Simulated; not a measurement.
# Heat capacity of Ta from its phonons

Ta in the cubic space group Im3̄m, a = 3.282 Å. The phonons behind the curve were computed with PBEsol by linear response on a 4 × 4 × 4 mesh of wavevectors, at the computed lattice constants.

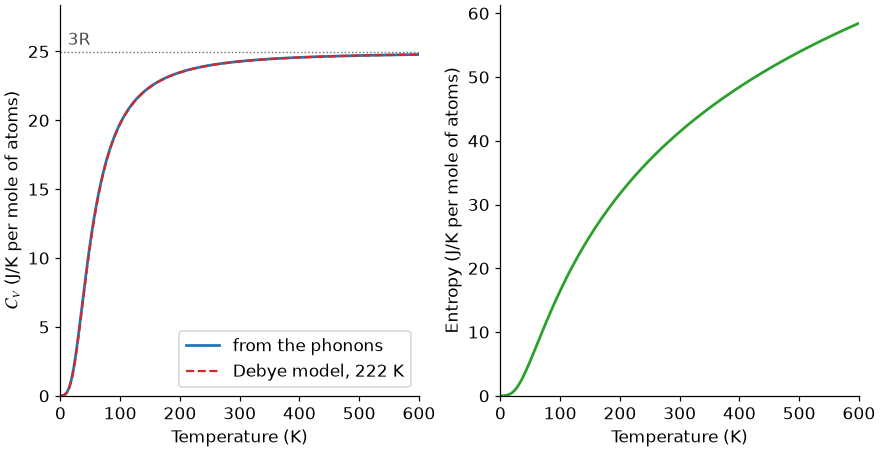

At 300 K the heat capacity is 24.3 J/K per mole of atoms, 97 % of the classical 3R = 24.9. Half of 3R is reached at 55 K and 90 % at 151 K. The highest phonon frequency is 168 cm⁻¹, which corresponds to 241 K: far below that temperature the stiffest modes are hardly excited. The dashed line is a Debye model with 222 K, taken from the second moment of the spectrum. It departs most near 34 K, where it is 0.2 J/K lower than the sum over the computed modes. The vibrational entropy at 300 K is 41.4 J/K per mole of atoms. The calculation is harmonic and at constant volume, so a measured heat capacity at constant pressure lies somewhat higher at high temperature.

The run (DFPT phonons, PBEsol, Ta, 1 atom, k-mesh 20×20×20, cutoff 420 eV, q-mesh 4×4×4) took 2.2 min on 4 threads of Arm Neoverse V1, shared host.
